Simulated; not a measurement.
## Gd in Fm-3m, not its usual structure: which magnetic order is lowest

Wanted: the moments of Gd in Fm-3m, not its usual structure and the energy of each order that was tried.

Main program and level: unnamed code; PBEsol with U = 6 eV on Gd f; plane-wave spin-polarised DFT, collinear, default PAW files, self-consistent single point.

This is not the structure that Gd takes at ambient pressure and room temperature (hexagonal, No. 194); it is a model or a phase of other conditions.

## 1. Set-up

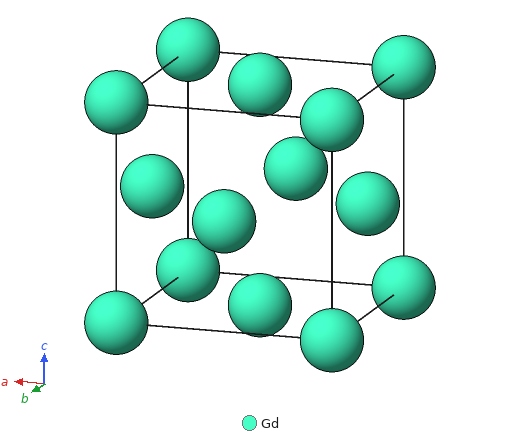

The cell as given, from a free direction (gadolinium teal). This picture shows the conventional cell, with its axes. Some periodic images of atoms are drawn too.

## 2. Order 1, typed as ferro +

The density is converged from the given moments; the state reached depends on that start.

All moments start parallel, the simplest order.

File input.yaml:

```yaml
crystal:
  lattice:
    - [0.0, 2.5858190855, 2.5858190855]
    - [2.5858190855, 0.0, 2.5858190855]
    - [2.5858190855, 2.5858190855, 0.0]
  atoms:
    - { symbol: Gd, position: [0.0, 0.0, 0.0], spin: 7.0 }
magnetization:
  spin_polarized: true
kpoints:
  mp_grid: { grid: [8, 8, 8] }
hamiltonian:
  xc: pbesol
  hubbard:
    sites: [{ species: Gd, l: f, u_eff: 6.0 }]
    projectors: ortho-atomic
scf:
  occupations: { method: fermi_dirac, width: 0.05 }
  lower_state_search: "off"
checkpoint:
  write: ground.run
  compress: false
  write_wavefunctions: false
  write_every: 100000
```

Command:

```console
> dft run input.yaml --threads 4 --pin off --max-ram 8192MiB --backend cpu --events-out ev --progress --plain --runs-dir out
```

Numbers of over 12 decimals in the logs are rounded to 6 here.

Log:

```text
Engine: dft, x86_64-unknown-linux-gnu
Pseudopotentials: kind: paw
Pseudopotential: Gd, paw, valence charge 18, recommended cutoff 420 eV (normal), Gd.paw
Functional definition: PBEsol
  exchange = pbesol_x
  correlation = pbesol_c
Crystal: 1 atoms, lattice volume = 34.580 Å³
Basis set: ecut = 420 eV, 645 PW (Γ)
Bands: 17, of which v1, the nominal top of the filled ones, is band 9 counted from 1 (8 counted from 0)
Symmetry: 48 space group operations
Space group: Fm-3m (ITA 225), of the structure as read, at distance tolerance 3.3e-5 Å
Magnetic group: BNS 225.116 (UNI 1618), of the structure as read, at distance tolerance 3.3e-5 Å
k-points: 29 of 512
Non-local potential: Gd, projectors of the file, l = 0: 3, l = 1: 2, l = 2: 2, l = 3: 3
PAW form: soft (Blöchl's): semilocal exchange-correlation on the pseudo side does not see the compensation charge
PAW frozen core: Gd, regenerated for the run's functional, and the local potential with it (the file was generated under x = pbe(κ = 0.804, μ = 0.219515), c = pbe(β = 0.066725))
PAW one-centre angular grid: Gd, 590 points (default); XC on 64 Gauss nodes
Initial density: superposition of atomic densities (chi_scale 0.1, normalization cell)
Starting moments: Σ|m| = 7 μB on 1 of 1 site
Initial wavefunctions: pseudopotential atomic-orbital guess
Functional: x = pbesol(κ = 0.804, μ = 0.123457), c = pbesol(β = 0.046)
SCF iter   1: F=—  HF=-9225.397407 eV  |F-HF|=—  |Δ(HF+E_count)|=         —  Δρ=2.94e-1 (↑2.32e-1 ↓2.94e-1)  dr2=1.24e0  dr2_m=2.19e1  M=8.266 μB ∫|m|=8.266 μB  β_m=1.00  ethr=3.10e-3  ⟨swp⟩=5.4  Hψ=4163  notcnv=0
preconditioner: auto → Kerker (q_TF=auto, 2.447 Å⁻¹)  [metal: Δε(μ)=0.041 eV  Ē_g=14.030 eV  σ=0.050 eV  W_gap=0.20  n_scr=14 (ndim 8)  ℏωp=25.3 eV  f_vac=0.000  D(μ)=2.02/eV (n_scr^D=14)]
spin=Collinear: Kerker preconditioning applied to the charge; magnetization (m = ρ↑ − ρ↓) channel mixes plain (no charge-response kernel on spin).
SCF iter   2: F=—  HF=-9221.454760 eV  |F-HF|=—  |Δ(HF+E_count)|=    3.94e0  Δρ=3.92e-2 (↑9.28e-3 ↓3.92e-2)  dr2=5.12e-1  dr2_m=1.32e-1  M=8.073 μB ∫|m|=8.073 μB  β_m=0.30  ethr=3.10e-3  ⟨swp⟩=2.5  Hψ=2548  notcnv=0  defer=56
SCF iter   3: F=—  HF=-9224.924512 eV  |F-HF|=—  |Δ(HF+E_count)|=    3.47e0  Δρ=2.00e-2 (↑1.88e-2 ↓2.00e-2)  dr2=3.03e-2  dr2_m=1.14e-1  M=8.035 μB ∫|m|=8.035 μB  β_m=0.30  ethr=2.85e-3  ⟨swp⟩=2.5  Hψ=2084  notcnv=0  defer=56
SCF iter   4: F=—  HF=-9226.419304 eV  |F-HF|=—  |Δ(HF+E_count)|=    1.49e0  Δρ=1.33e-2 (↑1.33e-2 ↓1.22e-2)  dr2=6.48e-3  dr2_m=5.07e-2  M=7.985 μB ∫|m|=7.985 μB  β_m=0.30  ethr=1.68e-4  ⟨swp⟩=3.4  Hψ=2667  notcnv=0  defer=56
SCF iter   5: F=—  HF=-9227.144526 eV  |F-HF|=—  |Δ(HF+E_count)|=   7.25e-1  Δρ=1.23e-2 (↑1.23e-2 ↓7.08e-3)  dr2=4.58e-3  dr2_m=2.96e-2  M=7.950 μB ∫|m|=7.950 μB  β_m=0.30  ethr=3.60e-5  ⟨swp⟩=2.5  Hψ=2087  notcnv=0  defer=56
SCF iter   6: F=—  HF=-9227.465517 eV  |F-HF|=—  |Δ(HF+E_count)|=   3.21e-1  Δρ=8.46e-3 (↑8.46e-3 ↓5.81e-3)  dr2=1.78e-3  dr2_m=1.61e-2  M=7.926 μB ∫|m|=7.926 μB  β_m=0.30  ethr=2.55e-5  ⟨swp⟩=2.2  Hψ=2133  notcnv=0  defer=56
SCF iter   7: F=—  HF=-9227.628500 eV  |F-HF|=—  |Δ(HF+E_count)|=   1.63e-1  Δρ=4.81e-3 (↑4.81e-3 ↓4.48e-3)  dr2=5.05e-5  dr2_m=6.82e-3  M=7.904 μB ∫|m|=7.904 μB  β_m=0.30  ethr=9.90e-6  ⟨swp⟩=2.3  Hψ=1821  notcnv=0  defer=56
SCF iter   8: F=—  HF=-9227.711383 eV  |F-HF|=—  |Δ(HF+E_count)|=   8.29e-2  Δρ=3.31e-3 (↑2.72e-3 ↓3.31e-3)  dr2=1.72e-4  dr2_m=2.84e-3  M=7.886 μB ∫|m|=7.886 μB  β_m=0.30  ethr=2.80e-7  ⟨swp⟩=2.8  Hψ=2112  notcnv=0  defer=56
SCF iter   9: F=—  HF=-9227.753244 eV  |F-HF|=—  |Δ(HF+E_count)|=   4.19e-2  Δρ=2.36e-3 (↑2.36e-3 ↓2.29e-3)  dr2=3.80e-6  dr2_m=1.71e-3  M=7.872 μB ∫|m|=7.872 μB  β_m=0.30  ethr=2.80e-7  ⟨swp⟩=2.6  Hψ=1651  notcnv=0  defer=56
SCF iter  10: F=—  HF=-9227.773532 eV  |F-HF|=—  |Δ(HF+E_count)|=   2.03e-2  Δρ=1.70e-3 (↑1.70e-3 ↓1.63e-3)  dr2=3.36e-6  dr2_m=8.76e-4  M=7.860 μB ∫|m|=7.860 μB  β_m=0.30  ethr=2.11e-8  ⟨swp⟩=3.1  Hψ=2099  notcnv=0  defer=56
SCF iter  11: F=—  HF=-9227.783787 eV  |F-HF|=—  |Δ(HF+E_count)|=   1.03e-2  Δρ=1.22e-3 (↑1.19e-3 ↓1.22e-3)  dr2=1.35e-6  dr2_m=4.59e-4  M=7.851 μB ∫|m|=7.851 μB  β_m=0.30  ethr=1.87e-8  ⟨swp⟩=3.0  Hψ=1926  notcnv=0  defer=56
SCF iter  12: F=—  HF=-9227.788996 eV  |F-HF|=—  |Δ(HF+E_count)|=   5.21e-3  Δρ=9.55e-4 (↑8.47e-4 ↓9.55e-4)  dr2=2.32e-5  dr2_m=2.51e-4  M=7.843 μB ∫|m|=7.843 μB  β_m=0.30  ethr=7.52e-9  ⟨swp⟩=3.1  Hψ=2129  notcnv=0  defer=56
SCF iter  13: F=—  HF=-9227.791739 eV  |F-HF|=—  |Δ(HF+E_count)|=   2.74e-3  Δρ=8.10e-4 (↑8.10e-4 ↓7.13e-4)  dr2=1.18e-5  dr2_m=1.81e-4  M=7.837 μB ∫|m|=7.837 μB  β_m=0.30  ethr=7.52e-9  ⟨swp⟩=3.1  Hψ=1844  notcnv=0  defer=56
SCF iter  14: F=—  HF=-9227.793072 eV  |F-HF|=—  |Δ(HF+E_count)|=   1.33e-3  Δρ=5.88e-4 (↑5.54e-4 ↓5.88e-4)  dr2=5.56e-6  dr2_m=1.02e-4  M=7.831 μB ∫|m|=7.831 μB  β_m=0.30  ethr=7.52e-9  ⟨swp⟩=2.8  Hψ=2131  notcnv=0  defer=56
Mixer restart at iter 14: flushing history
spin-set hold released at iteration 14 (site moments contracting): the magnetisation degrees of freedom join the quasi-Newton model from the next iteration; the mixer history was flushed
SCF iter  15: F=—  HF=-9227.793778 eV  |F-HF|=—  |Δ(HF+E_count)|=   7.06e-4  Δρ=4.61e-4 (↑4.46e-4 ↓4.61e-4)  dr2=1.44e-6  dr2_m=6.49e-5  M=7.827 μB ∫|m|=7.827 μB  β_m=0.65  ethr=7.52e-9  ⟨swp⟩=2.3  Hψ=1567  notcnv=0  defer=56
SCF iter  16: F=—  HF=-9227.794606 eV  |F-HF|=—  |Δ(HF+E_count)|=   8.28e-4  Δρ=1.66e-4 (↑1.66e-4 ↓1.29e-4)  dr2=2.97e-6  dr2_m=6.19e-6  M=7.813 μB ∫|m|=7.813 μB  β_m=0.63  ethr=7.52e-9  ⟨swp⟩=3.5  Hψ=2141  notcnv=0  defer=56
SCF iter  17: F=—  HF=-9227.794615 eV  |F-HF|=—  |Δ(HF+E_count)|=   9.33e-6  Δρ=9.64e-5 (↑9.64e-5 ↓9.58e-5)  dr2=4.73e-7  dr2_m=2.85e-6  M=7.811 μB ∫|m|=7.811 μB  β_m=0.82  ethr=7.52e-9  ⟨swp⟩=2.3  Hψ=1497  notcnv=0  defer=56
SCF iter  18: F=—  HF=-9227.794628 eV  |F-HF|=—  |Δ(HF+E_count)|=   1.33e-5  Δρ=3.76e-5 (↑3.76e-5 ↓3.72e-5)  dr2=2.45e-7  dr2_m=3.98e-7  M=7.808 μB ∫|m|=7.808 μB  β_m=0.91  ethr=2.63e-9  ⟨swp⟩=2.4  Hψ=1458  notcnv=0  defer=56
SCF iter  19: F=-9227.794630 eV  HF=-9227.794630 eV  |F-HF|=1.59e-8  |Δ(HF+E_count)|=   2.05e-6  Δρ=7.63e-6 (↑5.87e-6 ↓7.63e-6)  dr2=4.26e-8  dr2_m=8.87e-9  M=7.806 μB ∫|m|=7.806 μB  ethr=5.56e-10  ⟨swp⟩=1.1  Hψ=2709  notcnv=0
SCF 1 converged in 19 iterations: F = -9227.794630 eV  dr2 = 4.26e-8
  greatest PAW one-centre occupation: 0.999 electrons in one spin orbital (limit 2), on the Gd atom at site 0 (counted from 0), in its partial waves of l = 0
SCF converged after 19 iterations
Magnetization: 7.8061 μB (12.9030 up, 5.0970 down)
Absolute magnetization: 7.8061 μB (∫|ρ↑−ρ↓|)
Spin contamination: 0.0045 ħ² per cell (⟨S²⟩ above its minimum at these occupations)
Per-site moments (μB) at R_I (Å): [(7.506411, 1.508471)]
Free energy (F): -9227.794630 eV
Harris-Foulkes:  -9227.794630 eV  (|F-HF|=1.59e-8)
Internal energy: -9227.782335 eV  (E = F + TS)
E sigma→0 (E₀):  -9227.788483 eV
Entropy (-TS):   -0.012295 eV (-12.295 meV/atom)
Fermi energy:    11.637407 eV
--- Per-component energies (eV) ---
  E_band       = -72.621099
  E_kinetic    = 403.926627
  E_local      = -2163.957014  (includes V_loc(G=0)·N_el)
  E_nonlocal   = 288.248449
  E_hartree    = 888.028568
  E_xc         = -231.514908
  E_vxc        = -252.189437  (∫ρ·V_xc dr)
  E_hubbard    = 0.034480  (on-site DFT+U / exact-exchange correction)
  E_vhub       = -20.923066  (the Hubbard potential's part of the band-sum identity)
  E_paw        = -6345.141027  (= ΣΔE_a)
  E_vpaw       = -103.780437  (= ΣTr[D̂ρ^β])
  E_aug_tail   = 0.000000  (compensation charges beyond the density's cutoff)
  E_ewald      = -2068.068680
  E_core_change = 0.661171  (= ΣΔE_core)
  E_smearing   = -0.012295  (= −TS)
  E_closure    = 0.000000  (closes the sum)
  Σ components = -9227.794630   (vs F -9227.794630, Δ=0.00e0)
Occupation matrices written to <dir>
```

It took 1.2 s on 4 threads of Intel Xeon Platinum 8559C (Emerald Rapids), shared host; peak memory 0.32 GiB; 3.2 s of CPU time.

In the SCF lines HF is the Harris–Foulkes energy and dr2 the Hartree energy of the density residual, in eV; the loop may stop once dr2 is under the threshold and the program's other checks hold. Hψ counts applications of the Hamiltonian.

Site moment by atom:

```tsv
atom	site moment (μB)
Gd1	7.51
```

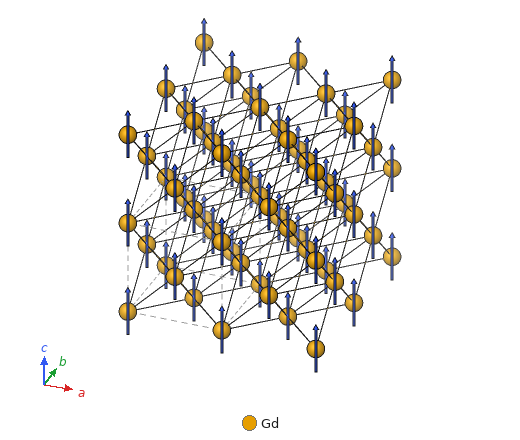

Site moment as arrows, the longest 7.51 μB. Up and down stand for the sign. Arrows give size and sign along the axis of quantisation, drawn up and down the page. 2×2×2 conventional cells are drawn. Some periodic images of atoms are drawn too.

The run ends ferromagnetic, with moments up to 7.51 μB.

## 3. Start 2: antiferro q=(0,1/2,1/2) +−

Wavevectors q are in fractions of the reciprocal vectors of the first cell as typed.

Opposed moments come next; the k mesh has the same density, so that energies compare.

This order needs a doubled cell of 2 atoms.

input.yaml, the sections that differ from step 2:

```yaml
crystal:
  lattice:
    - [0.0, 2.5858190855, 2.5858190855]
    - [5.171638171, 0.0, 5.171638171]
    - [5.171638171, 2.5858190855, 2.5858190855]
  atoms:
    - { symbol: Gd, position: [0.0, 0.0, 0.0], spin: 7.0 }
    - { symbol: Gd, position: [0.0, 0.5, 0.0], spin: -7.0 }
kpoints:
  mp_grid: { grid: [8, 4, 8] }
output:
  write_density: true
  write_potential: true
  elf: true
  volumetric_format: npy
# magnetization, hamiltonian, scf, checkpoint: as in step 2
```

Log:

```text
[...]
Crystal: 2 atoms, lattice volume = 69.160 Å³
Basis set: ecut = 420 eV, 1337 PW (Γ)
Bands: 30, of which v1, the nominal top of the filled ones, is band 18 counted from 1 (17 counted from 0)
Symmetry: 16 space group operations
[...]
k-points: 39 of 256
[...]
Starting moments: Σ|m| = 14 μB on 2 of 2 sites
Starting magnetic order: antiferromagnet; a translation exchanges its spin sublattices: spin-degenerate at every k-point
[...]
SCF iter   1: F=—  HF=-18450.840575 eV  |F-HF|=—  |Δ(HF+E_count)|=         —  Δρ=2.65e-1 (↑2.65e-1 ↓2.65e-1)  dr2=2.49e0  dr2_m=4.38e1  M=0.000 μB ∫|m|=15.277 μB  β_m=1.00  ethr=3.10e-3  ⟨swp⟩=4.6  Hψ=4164  notcnv=0  defer=6
[...]
SCF iter  17: F=-18455.560236 eV  HF=-18455.560236 eV  |F-HF|=1.16e-10  |Δ(HF+E_count)|=   1.00e-7  Δρ=1.19e-6 (↑1.19e-6 ↓1.19e-6)  dr2=3.74e-9  dr2_m=3.21e-10  M=0.000 μB ∫|m|=14.870 μB  ethr=2.78e-10  ⟨swp⟩=1.1  Hψ=3151  notcnv=0
SCF 1 converged in 17 iterations: F = -18455.560236 eV  dr2 = 3.74e-9
[...]
SCF converged after 17 iterations
an eigenvalue changed by more than its tolerance at an iteration that met the thresholds in force, so the SCF went on 1 time: the last check found none over its tolerance
Magnetization: 0.0000 μB (18.0000 up, 18.0000 down)
Absolute magnetization: 14.8702 μB (∫|ρ↑−ρ↓|, with the PAW one-centre terms)
[...]
Per-site moments (μB) at R_I (Å): [(7.319230, 1.508471), (-7.319230, 1.508471)]
Free energy (F): -18455.560236 eV
[...]
Internal energy: -18455.537390 eV  (E = F + TS)
E sigma→0 (E₀):  -18455.548813 eV
Entropy (-TS):   -0.022846 eV (-11.423 meV/atom)
Fermi energy:    11.526671 eV
[...]
--- Band table (eV; the first three rows and the last of 78) ---
  k-point 0 ↑: bands = [... 14 lower, 3.2464, 6.8969, 9.7252, 10.4915, 13.2141, 13.2141, 13.3970, 13.9928, ... 8 higher]
  k-point 1 ↑: bands = [... 14 lower, 3.2470, 7.2962, 9.9687, 10.7223, 12.8314, 13.3582, 13.3667, 13.5231, ... 8 higher]
  k-point 2 ↑: bands = [... 14 lower, 3.2520, 8.2939, 10.3221, 11.2598, 12.1146, 12.6393, 13.4499, 13.6051, ... 8 higher]
  k-point 38 ↓: bands = [... 14 lower, 3.2547, 10.5626, 11.0883, 11.7022, 11.7022, 12.0677, 12.0677, 13.4378, ... 8 higher]
Occupation matrices written to <dir>
```

It took 2.6 s on 4 threads; peak memory 0.52 GiB; 8.5 s of CPU time.

Site moment by atom:

```tsv
atom	site moment (μB)
Gd1	7.32
Gd2	-7.32
```

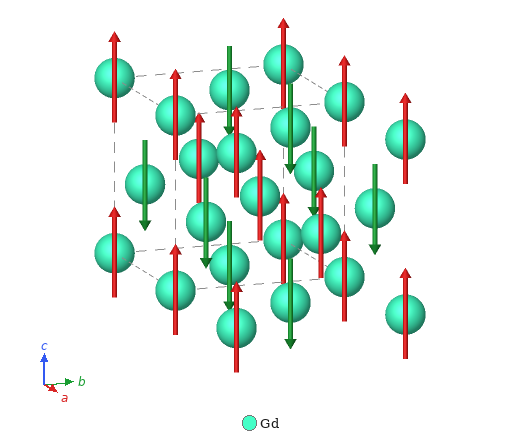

Site moment as arrows, the longest 7.32 μB. Up and down stand for the sign. Arrows give size and sign along the axis of quantisation, drawn up and down the page. The two directions have two colours. 2×1×1 conventional cells are drawn. Some periodic images of atoms are drawn too.

The run ends antiferromagnetic, with moments up to 7.32 μB, 14.5 meV an atom above the first run in free energy.

## 4. Start 3: antiferro q=(0,0,1/2) +−

The density is converged from the given moments; the state reached depends on that start.

This order needs a doubled cell of 2 atoms.

This run holds the same structure in another cell (b 7.314 → 3.657 Å, c 6.334 → 7.314 Å, α 30.0 → 60.0°, β 54.7 → 60.0°).

input.yaml, the sections that differ from step 3:

```yaml
crystal:
  lattice:
    - [0.0, 2.5858190855, 2.5858190855]
    - [2.5858190855, 0.0, 2.5858190855]
    - [5.171638171, 5.171638171, 0.0]
  atoms:
    - { symbol: Gd, position: [0.0, 0.0, 0.0], spin: 7.0 }
    - { symbol: Gd, position: [0.0, 0.0, 0.5], spin: -7.0 }
kpoints:
  mp_grid: { grid: [8, 8, 4] }
# magnetization, hamiltonian, scf, checkpoint: as in step 3
# output: removed
```

Log:

```text
[...]
Crystal: 2 atoms, lattice volume = 69.160 Å³
Basis set: ecut = 420 eV, 1297 PW (Γ)
Bands: 30, of which v1, the nominal top of the filled ones, is band 18 counted from 1 (17 counted from 0)
Symmetry: 12 space group operations
[...]
k-points: 35 of 256
[...]
Starting moments: Σ|m| = 14 μB on 2 of 2 sites
[...]
Absolute magnetization: 15.0404 μB (∫|ρ↑−ρ↓|, with the PAW one-centre terms)
[...]
Per-site moments (μB) at R_I (Å): [(7.368415, 1.508471), (-7.368415, 1.508471)]
Free energy (F): -18455.572565 eV
[...]
Internal energy: -18455.547063 eV  (E = F + TS)
E sigma→0 (E₀):  -18455.559814 eV
Entropy (-TS):   -0.025501 eV (-12.751 meV/atom)
Fermi energy:    11.554956 eV
[...]
Occupation matrices written to <dir>
[key lines of the parts left out:]
SCF converged after 20 iterations
Magnetization: 0.0000 μB (18.0000 up, 18.0000 down)
```

Run time: 2 s. Hardware: 4 threads; peak memory 0.47 GiB.

Site moment by atom:

```tsv
atom	site moment (μB)
Gd1	7.37
Gd2	-7.37
```

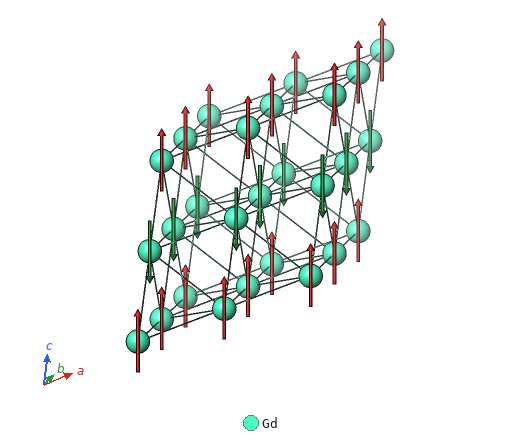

Site moment as arrows, the longest 7.37 μB. Up and down stand for the sign. Arrows give size and sign along the axis of quantisation, drawn up and down the page. The two directions have two colours. 2×2×1 cells are drawn. Some periodic images of atoms are drawn too.

The run ends antiferromagnetic, with moments up to 7.37 μB, 8.35 meV an atom above the first run in free energy.

## 5. The states side by side

Lowest of the starts tried; no proof of the ground state. Ranking, by row:

```tsv
typed order	final state	order kept	energy over the lowest (meV an atom)	energy (meV a magnetic atom)	largest moment (μB)	net moment (μB a cell)	atoms
ferro +	ferromagnetic	yes	0	0	7.506	7.806	1
antiferro q=(0,0,1/2) +-	antiferromagnetic	yes	8.348	8.348	7.368	0	2
antiferro q=(0,1/2,1/2) +-	antiferromagnetic	yes	14.51	14.51	7.319	0	2
```

## 6. Against a Heisenberg model

Couplings from a run on the lowest state (constrained moments), the nearest shells, then any above a tenth of the largest J:

```tsv
pair	distance (Å)	mean J (meV)	range within the shell (meV)
Gd–Gd	3.66	2.08	0
Gd–Gd	5.17	0.0629	0
Gd–Gd	6.33	-0.928	0
Gd–Gd	7.31	-0.347	0
Gd–Gd	8.18	0.137	0
Gd–Gd	8.96	-0.436	0
Gd–Gd	9.68	0.172	0
Gd–Gd	10.34	-0.277	0
```

With E = −Σ J e·e over ordered pairs, summed pair by pair out to 10.97 Å, the orders cost (meV a magnetic atom):

```tsv
typed order	self-consistent	from the couplings
ferro +	0.0	0.0
antiferro q=(0,0,1/2) +-	8.3	11.3
antiferro q=(0,1/2,1/2) +-	14.5	23.4
```

## 7. Results

| Property | Result |
| --- | --- |
| lowest state found | ferromagnetic (typed ferro +) |
| largest site moment in that state | 7.51 μB |
| net moment a cell in that state | 7.81 μB |
| next state | antiferromagnetic, 8.35 meV a magnetic atom higher |

In words: Of the runs that finished, the ferromagnetic state from the start «ferro +» lies lowest, with moments up to 7.51 μB, 8.3 meV a magnetic atom below the next, an antiferromagnetic state. The moments on Gd change by no more than 3 % between the orders, so they keep their size. A coupling run on the lowest state with moments reads a negative rotation (-9.1 meV a cell at q = (0.00, 0.25, 0.25) of its cell, a point of a coarse mesh), so another order, collinear or not, may lie lower; for orders in the ranking the self-consistent energies outweigh this reading. The couplings rank the orders as the self-consistent runs do; the largest miss is 8.86 meV, on an order at 14.5 meV.

Caveats: Only free energies at a smearing of 0.05 eV are compared; with states at the Fermi level the differences shift at zero width. Only 3 distinct collinear end states were compared; further patterns, canted and longer-period orders are not in the ranking. The cell is a computed entry of a database, at its computed volume; whether it is the phase that this substance takes at low temperature was not checked, so the results belong to this structure alone. The program's own search for lower states was off in the run that this rests on. The 4f shell is half filled, so it carries no orbital moment to first order.

[Logs and program files are shortened in this print: banners, set-up blocks, solver, clock and traceback lines can be left out without a mark of their own.]

[Logs are printed without paths, hosts, clocks, repeated set-up lines and the standing remarks that a program may print on its own settings, such as how far it seeks lower states.]

[Hosts, paths, dates, database ids (printed as entryN), source tags and the programs' standing remarks are cut or masked in the printed files.]

[Where a cell is said to come from a database of computed structures, the database is the Materials Project.]
